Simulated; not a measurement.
# GaH₃+ (doublet): inputs that go wrong at distance Ga1–H3 = 1.532 Å

3 inputs are run for GaH₃+ (doublet) as typed; the log has to tell whether the result can be used and what must change.

Method: the settings change from run to run; program: unnamed code, Gaussian basis.

37 further runs of the same task are left out: 23 for a known fault of the program, 12 that didn't finish, 2 set aside as unsound or not needed. Runs told in other sessions of the task aren't counted.

### 1 The geometry

The geometry derives from a PBE0/def2-TZVP stationary point (not a proven minimum). One bond is set to the value named and the two fragments are kept rigid. No spin-orbit coupling is included. The filled d shell of Ga may be among the frozen orbitals whatever the setting's name suggests.

4 atoms, charge 1, spin multiplicity 2.

Atoms are counted from 1 here; the program's logs count them from 0.

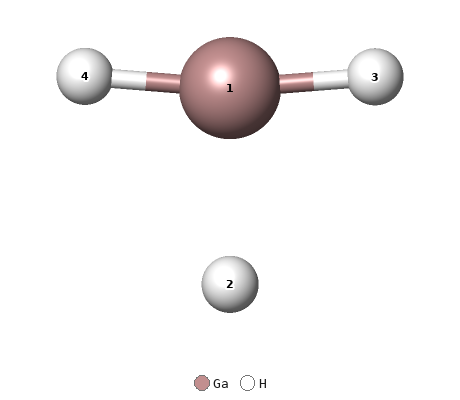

The geometry (gallium pink, hydrogen white); atoms are numbered from 1 in the order of the file.

Coordinates:

```xyz
4
GaH3
Ga    0.0000    0.0253    0.0000
H     0.0000   -2.0473    0.0000
H     0.0000    0.1474   -1.5272
H     0.0000    0.1474    1.5272
```

### 2 Attempt 1

Contents of in.yaml:

```yaml
crystal:
  periodic: [false, false, false]
  atoms:
    - {symbol: Ga, position_ang: [0.000000, 0.025333, 0.000000]}
    - {symbol: H, position_ang: [0.000000, -2.047258, 0.000000]}
    - {symbol: H, position_ang: [0.000000, 0.147438, -1.527170]}
    - {symbol: H, position_ang: [0.000000, 0.147438, 1.527170]}
basis:
  gaussian: {orbitals: def2-TZVPP}
total_charge: 1
magnetization: {spin_polarized: false, initial_magnetization: 1}
correlation: {method: fci, electrons: all}
output: {forces: true}
```

The run is started by

```console
$ dft run in.yaml --threads 1 --pin off --events-out ev --progress --plain --max-ram 2393MiB
```

Log:

```text
Functional definition: HF
  name "HF"
  cite "Fock, Z. Phys. 61, 126 (1930) doi:10.1007/BF01340294"
  parent pbe
  exchange = exact_x
  correlation = 0
1085 factors; integrals over basis functions are off by at most 2.6e-7 eV
mean field evaluation 1: about -52370.6416 eV, gradient 9.1e0 eV
mean field evaluation 2: about -52370.6430 eV, gradient 9.1e0 eV
mean field evaluation 4: about -52371.5998 eV, gradient 9.5e-1 eV
mean field evaluation 8: about -52371.6018 eV, gradient 3.6e-5 eV
mean field -52371.60180751 eV, -1924.6208676793 hartree, gradient 1.1e-6 eV, S^2 0.750000; 0 other end points of the search recorded, 0 dependent functions left out
mean field evaluation 16: about -52371.6086 eV, gradient 8.9e-1 eV
reference -52371.60180751 eV, -1924.6208676793 hartree; 17, 16 occupied and 73, 74 virtual orbitals, 1085 factors
Error: with the densities for the forces the run needs 5.41 GiB of the host's memory, and 2.33 GiB are given
refused for memory
```

Run time: 2.2 s. Hardware: 1 thread of Arm Neoverse V1, shared host.

What is wrong: The run was refused for memory. The method is too large for the memory allowed. Cure: freeze cores, shrink the basis or take a lower level.

### 3 Attempt 2

Contents of in.yaml:

```yaml
crystal:
  periodic: [false, false, false]
  atoms:
    - {symbol: Ga, position_ang: [0.000000, 0.025333, 0.000000]}
    - {symbol: H, position_ang: [0.000000, -2.047258, 0.000000]}
    - {symbol: H, position_ang: [0.000000, 0.147438, -1.527170]}
    - {symbol: H, position_ang: [0.000000, 0.147438, 1.527170]}
basis:
  gaussian: {orbitals: STO-3G}
total_charge: 1
magnetization: {spin_polarized: false, initial_magnetization: 1}
correlation: {method: ccsd_t, frozen_orbitals: {Ga: 9}}
scf: {omitted_lower_state_checks: [cluster_reference]}
```

The command is unchanged.

Log:

```text
Functional definition: HF
  name "HF"
  cite "Fock, Z. Phys. 61, 126 (1930) doi:10.1007/BF01340294"
  parent pbe
  exchange = exact_x
  correlation = 0
these checks for a lower state are left out or cut short: cluster_reference
Error: "frozen_orbitals" has no count for H
```

Run time: 0.03 s. Hardware: 1 thread of Arm Neoverse V1, shared host.

Diagnosis: The run was refused. The frozen-orbital counts are incomplete or too large. To mend it, leave frozen_orbitals out, or give each element a count that its core has.

### 4 Attempt 3

Contents of in.yaml:

```yaml
crystal:
  periodic: [false, false, false]
  atoms:
    - {symbol: Ga, position_ang: [0.000000, 0.025333, 0.000000]}
    - {symbol: H, position_ang: [0.000000, -2.047258, 0.000000]}
    - {symbol: H, position_ang: [0.000000, 0.147438, -1.527170]}
    - {symbol: H, position_ang: [0.000000, 0.147438, 1.527170]}
basis:
  gaussian: {orbitals: aug-cc-pVDZ}
total_charge: 1
magnetization: {spin_polarized: false, initial_magnetization: 1}
hamiltonian: {xc: pbe0}
correlation: {active_space: {window: {electrons: 3, orbitals: 3}}}
scf: {lower_state_search: off}
```

Same command.

Log:

```text
Error: invalid value for `correlation.active_space`: it starts from restricted Hartree–Fock orbitals; set hamiltonian.xc: hf without magnetization.spin_polarized
```

It took 0.03 s on 1 thread of Arm Neoverse V1, shared host.

Diagnosis: The run was refused. An active space is asked on a functional's orbitals. Fix: start from Hartree-Fock.

### 5 How the runs ended

```
attempt                    level          ended                                                  cause    time
      1           FCI/def2-TZVPP  out of memory         the method is too large for the memory allowed   2.2 s
      2   CCSD(T) on ROHF/STO-3G        refused  the frozen-orbital counts are incomplete or too large  0.03 s
      3  CASSCF(3,3)/aug-cc-pVDZ        refused    an active space is asked on a functional's orbitals  0.03 s
```

1 out of memory, 2 refused.
